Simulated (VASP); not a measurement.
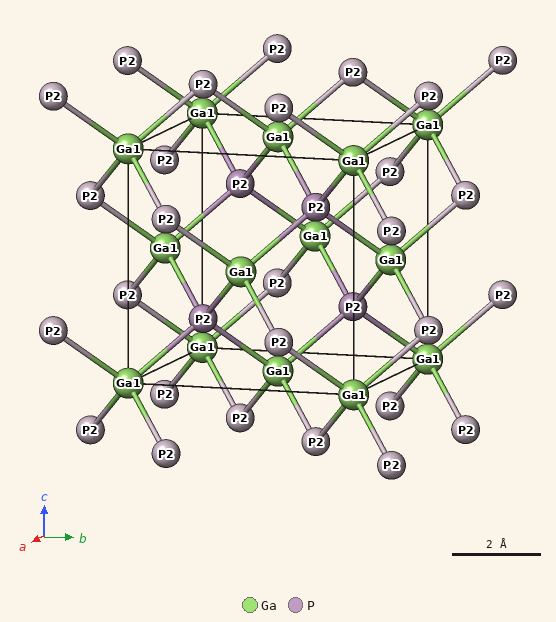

*The input geometry (ball-and-stick view of the cell 4 times as large as that of the calculation, set on its symmetry axes, seen slightly off an axis; neighbours outside the cell are drawn fainter; atoms are numbered from 1 in the order of the input).*

Near neighbours in the crystal (not all of them lie inside the picture): Ga has 4 P at 2.36 Å; P has 4 Ga at 2.36 Å.

Geometry relaxation of GaP (part 1 of 2)

System: GaP (F-43m, 2 atoms in the cell).
Method: Kohn-Sham DFT of a periodic cell, PBEsol, VASP PAW PBE potentials, recommended, no spin polarisation (VASP 6.6.1).

The structure derives from an entry of the Crystallography Open Database.

## OSZICAR
```
N       E                     dE             d eps       ncg     rms          rms(c)
DAV:   1     0.849056287562E+02    0.84906E+02   -0.98987E+03   770   0.213E+03
DAV:   2    -0.324243540463E+01   -0.88148E+02   -0.85064E+02   804   0.354E+02
DAV:   3    -0.100792585520E+02   -0.68368E+01   -0.68030E+01   959   0.791E+01
DAV:   4    -0.102026123156E+02   -0.12335E+00   -0.12329E+00   897   0.116E+01
DAV:   5    -0.102054344645E+02   -0.28221E-02   -0.28219E-02  1004   0.150E+00    0.412E+00
RMM:   6    -0.995973975083E+01    0.24569E+00   -0.34894E-01   853   0.611E+00    0.251E+00
RMM:   7    -0.992313611174E+01    0.36604E-01   -0.15841E-01   831   0.227E+00    0.103E+00
RMM:   8    -0.992019756362E+01    0.29385E-02   -0.19984E-02   869   0.163E+00    0.188E-01
RMM:   9    -0.992043610346E+01   -0.23854E-03   -0.41911E-03   914   0.725E-01    0.637E-02
RMM:  10    -0.992056654471E+01   -0.13044E-03   -0.73928E-04   993   0.302E-01    0.274E-02
RMM:  11    -0.992055082067E+01    0.15724E-04   -0.18891E-04   928   0.137E-01    0.170E-02
RMM:  12    -0.992055494590E+01   -0.41252E-05   -0.43081E-05  1067   0.636E-02    0.237E-02
RMM:  13    -0.992055508220E+01   -0.13631E-06   -0.81995E-06   926   0.288E-02    0.188E-02
RMM:  14    -0.992055553531E+01   -0.45310E-06   -0.28689E-06   779   0.132E-02    0.138E-02
RMM:  15    -0.992055559060E+01   -0.55294E-07   -0.55625E-07   670   0.835E-03
   1 F= -.99205556E+01 E0= -.99205556E+01  d E =-.992056E+01
       N       E                     dE             d eps       ncg     rms          rms(c)
DAV:   1    -0.994207140015E+01   -0.21516E-01   -0.27696E-01   999   0.112E+01    0.860E-01
RMM:   2    -0.992529034164E+01    0.16781E-01   -0.28958E-02   836   0.253E+00    0.392E-01
RMM:   3    -0.992134345665E+01    0.39469E-02   -0.62355E-03   799   0.106E+00    0.858E-02
RMM:   4    -0.992103569072E+01    0.30777E-03   -0.94036E-04   858   0.290E-01    0.581E-02
RMM:   5    -0.992099094846E+01    0.44742E-04   -0.13537E-04   968   0.137E-01    0.325E-02
RMM:   6    -0.992097190086E+01    0.19048E-04   -0.24035E-05   886   0.698E-02    0.147E-02
RMM:   7    -0.992097246824E+01   -0.56738E-06   -0.67615E-06   942   0.288E-02    0.669E-03
RMM:   8    -0.992097259227E+01   -0.12403E-06   -0.10742E-06   765   0.113E-02    0.234E-03
RMM:   9    -0.992097262058E+01   -0.28317E-07   -0.25312E-07   556   0.561E-03
   2 F= -.99209726E+01 E0= -.99209726E+01  d E =-.417030E-03
       N       E                     dE             d eps       ncg     rms          rms(c)
DAV:   1    -0.992384893159E+01   -0.28763E-02   -0.35866E-02  1004   0.411E+00    0.306E-01
RMM:   2    -0.992172196312E+01    0.21270E-02   -0.35592E-03   836   0.887E-01    0.141E-01
RMM:   3    -0.992120600402E+01    0.51596E-03   -0.86407E-04   794   0.398E-01    0.287E-02
RMM:   4    -0.992116675432E+01    0.39250E-04   -0.12646E-04   846   0.108E-01    0.198E-02
RMM:   5    -0.992116032098E+01    0.64333E-05   -0.16867E-05   960   0.472E-02    0.113E-02
RMM:   6    -0.992115724493E+01    0.30760E-05   -0.50081E-06   881   0.332E-02    0.534E-03
RMM:   7    -0.992115721344E+01    0.31496E-07   -0.75972E-07   750   0.102E-02
   3 F= -.99211572E+01 E0= -.99211572E+01  d E =-.601623E-03
```

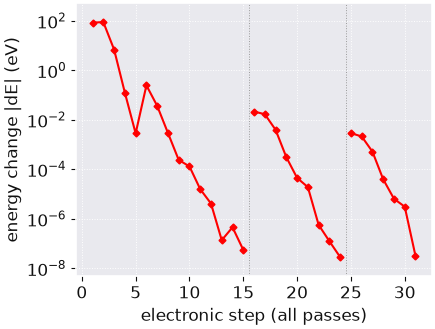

*Convergence of the self-consistent field: energy change |dE| against the electronic step. Each stretch between dotted lines is the SCF of one geometry step of a relaxation.*

The 3 ionic steps take 7 to 15 electronic steps each. The density is held fixed in the first few steps, and dE rises again when its update begins.

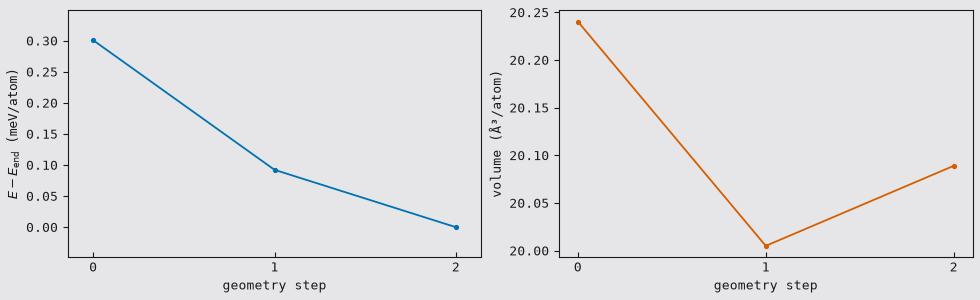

*Progress of the relaxation, step by step (steps are counted from 0).*

No atom moves by more than 0.005 Å relative to the cell. The volume changes by −0.7 %, with a = b = c 5.450 → 5.437 Å (−0.2 %). Among the contacts that change: Ga1–P2 2.360 → 2.354 Å. The space group stays F-43m (No. 216). After 2 geometry steps the energy has fallen by 0.3 meV per atom. All forces vanish by symmetry, so only the cell relaxes. (Atoms are counted from 1 in the order of the input.)

## Parts of OUTCAR
```
SYSTEM = GaP
   EDIFF = 1E-7
   EDIFFG = -0.005
   ENCUT = 600
   GGA = PS
   IBRION = 2
   ISIF = 3
   ISMEAR = 0
   LASPH = .True.
   LREAL = .False.
   NELM = 80
   NSW = 100
   PREC = Accurate

 ion  position               nearest neighbor table
   1  0.000  0.000  0.000-   2 2.36   2 2.36   2 2.36   2 2.36
   2  0.250  0.250  0.250-   1 2.36   1 2.36   1 2.36   1 2.36

  LATTYP: Found a face centered cubic cell.
 ALAT       =     5.4505000000

  Lattice vectors:

 A1 = (   0.0000000000,   2.7252500000,   2.7252500000)
 A2 = (   2.7252500000,   0.0000000000,   2.7252500000)
 A3 = (   2.7252500000,   2.7252500000,   0.0000000000)

Analysis of symmetry for initial positions (statically):
=====================================================================
 Subroutine PRICEL returns:
 Original cell was already a primitive cell.

 Routine SETGRP: Setting up the symmetry group for a
 face centered cubic supercell.

 Subroutine GETGRP returns: Found 24 space group operations
 (whereof 24 operations were pure point group operations)
 out of a pool of 48 trial point group operations.

The static configuration has the point symmetry T_d .

Analysis of symmetry for dynamics (positions and initial velocities):
=====================================================================
 Subroutine PRICEL returns:
 Original cell was already a primitive cell.

 Routine SETGRP: Setting up the symmetry group for a
 face centered cubic supercell.

 Subroutine GETGRP returns: Found 24 space group operations
 (whereof 24 operations were pure point group operations)
 out of a pool of 48 trial point group operations.

The dynamic configuration has the point symmetry T_d .

 Subroutine INISYM returns: Found 24 space group operations
 (whereof 24 operations are pure point group operations),
 and found     1 'primitive' translations

----------------------------------------------------------------------------------------

                                     Primitive cell

  volume of cell :      40.4808

  direct lattice vectors                    reciprocal lattice vectors
     0.000000000  2.725250000  2.725250000    -0.183469406  0.183469406  0.183469406
     2.725250000  0.000000000  2.725250000     0.183469406 -0.183469406  0.183469406
     2.725250000  2.725250000  0.000000000     0.183469406  0.183469406 -0.183469406

  length of vectors
     3.854085511  3.854085511  3.854085511     0.317778334  0.317778334  0.317778334

  position of ions in fractional coordinates (direct lattice)
     0.000000000  0.000000000  0.000000000
     0.250000000  0.250000000  0.250000000

  ion indices of the primitive-cell ions
   primitive index   ion index
                 1           1
                 2           2

----------------------------------------------------------------------------------------

 KPOINTS: k-points

Automatic generation of k-mesh.
 Grid dimensions read from file:
 generate k-points for:    8    8    8

 Generating k-lattice:

  Cartesian coordinates                     Fractional coordinates (reciprocal lattice)
    -0.022933676  0.022933676  0.022933676     0.125000000  0.000000000  0.000000000
     0.022933676 -0.022933676  0.022933676     0.000000000  0.125000000  0.000000000
     0.022933676  0.022933676 -0.022933676     0.000000000  0.000000000  0.125000000

  Length of vectors
     0.039722292  0.039722292  0.039722292

  Shift w.r.t. Gamma in fractional coordinates (k-lattice)
     0.000000000  0.000000000  0.000000000

 Subroutine IBZKPT returns following result:
 ===========================================

 Found     29 irreducible k-points:

 Following reciprocal coordinates:
            Coordinates               Weight
  0.000000  0.000000  0.000000      1.000000
  0.125000  0.000000  0.000000      8.000000
  0.250000  0.000000  0.000000      8.000000
  0.375000  0.000000  0.000000      8.000000
  0.500000  0.000000  0.000000      4.000000
  0.125000  0.125000  0.000000      6.000000
  0.250000  0.125000  0.000000     24.000000
  0.375000  0.125000  0.000000     24.000000
  0.500000  0.125000  0.000000     24.000000
 -0.375000  0.125000  0.000000     24.000000
 -0.250000  0.125000  0.000000     24.000000
 -0.125000  0.125000  0.000000     12.000000
  0.250000  0.250000  0.000000      6.000000
  0.375000  0.250000  0.000000     24.000000
  0.500000  0.250000  0.000000     24.000000
 -0.375000  0.250000  0.000000     24.000000
 -0.250000  0.250000  0.000000     12.000000
  0.375000  0.375000  0.000000      6.000000
  0.500000  0.375000  0.000000     24.000000
 -0.375000  0.375000  0.000000     12.000000
  0.500000  0.500000  0.000000      3.000000
  0.375000  0.250000  0.125000     24.000000
  0.500000  0.250000  0.125000     48.000000
 -0.375000  0.250000  0.125000     24.000000
 [... further k-points ...]
   k-points           NKPTS =     29   k-points in BZ     NKDIM =     29   number of bands    NBANDS=     13
   number of dos      NEDOS =    301   number of ions     NIONS =      2
   total plane-waves  NPLWV =  32768
   dimension x,y,z NGX =    32 NGY =   32 NGZ =   32
   dimension x,y,z NGXF=    64 NGYF=   64 NGZF=   64
   ions per type =               1   1
   NGX,Y,Z   is equivalent  to a cutoff of  13.80, 13.80, 13.80 a.u.
   NGXF,Y,Z  is equivalent  to a cutoff of  27.61, 27.61, 27.61 a.u.
 SYSTEM =  GaP
   PREC   = accura    normal or accurate (medium, high low for compatibility)
   ISTART =      0    job   : 0-new  1-cont  2-samecut
   ICHARG =      2    charge: 1-file 2-atom 10-const
   ISPIN  =      1    spin polarized calculation?
   LNONCOLLINEAR =      F non collinear calculations
   LSORBIT =      F    spin-orbit coupling
   LASPH  =      T    aspherical Exc in radial PAW
   ENCUT  =  600.0 eV  44.10 Ry    6.64 a.u.   7.70  7.70  7.70*2*pi/ulx,y,z
   NELM   =     80;   NELMIN=  2; NELMDL= -5     # of ELM steps
   EDIFF  = 0.1E-06   stopping-criterion for ELM
   LREAL  =      F    real-space projection
   EDIFFG = -.5E-02   stopping-criterion for IOM
   NSW    =    100    number of steps for IOM
   IBRION =      2    ionic relax: 0-MD 1-quasi-New 2-CG
   NFREE  =      1    steps in history (QN), initial steepest desc. (CG)
   ISIF   =      3    stress and relaxation
   ISYM   =      2    0-nonsym 1-usesym 2-fastsym
   POTIM  = 0.5000    time-step for ionic-motion
   TEBEG  =    0.0;   TEEND  =   0.0 temperature during run
   PSTRESS=    0.0 pullay stress
   NELECT =      18.0000    total number of electrons
   NUPDOWN=      -1.0000    fix difference up-down
   EMIN   =  10.00;   EMAX   =-10.00  energy-range for DOS
   EFERMI =   0.00;   METHOD = LEGACY
   ISMEAR =     0;   SIGMA  =   0.02  broadening in eV -4-tet -1-fermi 0-gaus
   EFERMI_NEDOS =   21; number of points for ismear=-14 and -15
   IALGO  =     68    algorithm
   IMIX   =      4    mixing-type and parameters
     AMIX     =   0.40;   BMIX     =  1.00
     AMIX_MAG =   1.60;   BMIX_MAG =  1.00
  volume/ion in A,a.u.               =      20.24       136.59
  Fermi-wavevector in a.u.,A,eV,Ry     =   1.249538  2.361284 21.243377  1.561344
  Thomas-Fermi vector in A             =   2.383574
   LORBIT       =      0    0 simple, 1 ext, 2 COOP (PROOUT), +10 PAW based schemes
   GGA     = PS    functional components
   LHFCALC =     F    Hartree Fock is set to
   AEXX    =    0.0000 exact exchange contribution
   IVDW    =     0    specifies the selected vdW correction
   LEPSILON=     F    determine dielectric tensor
   LRPA    =     F    only Hartree local field effects (RPA)
 conjugate gradient relaxation of ions
 non-spin polarized calculation
 RMM-DIIS sequential band-by-band and
 Gauss-broadening in eV      SIGMA  =   0.02
  energy-cutoff  :      600.00
  volume of cell :       40.48
 maximum number of plane-waves:      1365
   NGX = 15   NGY = 15   NGZ = 15

--------------------------------------- Ionic step        1  -------------------------------------------

 number of electron      18.0000003 magnetization

 Free energy of the ion-electron system (eV)
  ---------------------------------------------------
  ext. energy  EPLUGINS =         0.00000000
  ---------------------------------------------------
  free energy    TOTEN  =        -9.92055559 eV

  energy without entropy =       -9.92055559  energy(sigma->0) =       -9.92055559
```

The PBEsol cell relaxation behind this (2 atoms in its input) took 30 s of wall time on one MPI rank of Intel Xeon Platinum 8488C (Sapphire Rapids). Launch command: `mpirun -np 1 vasp_std > vasp.out`. The host was shared, so the time is rough.
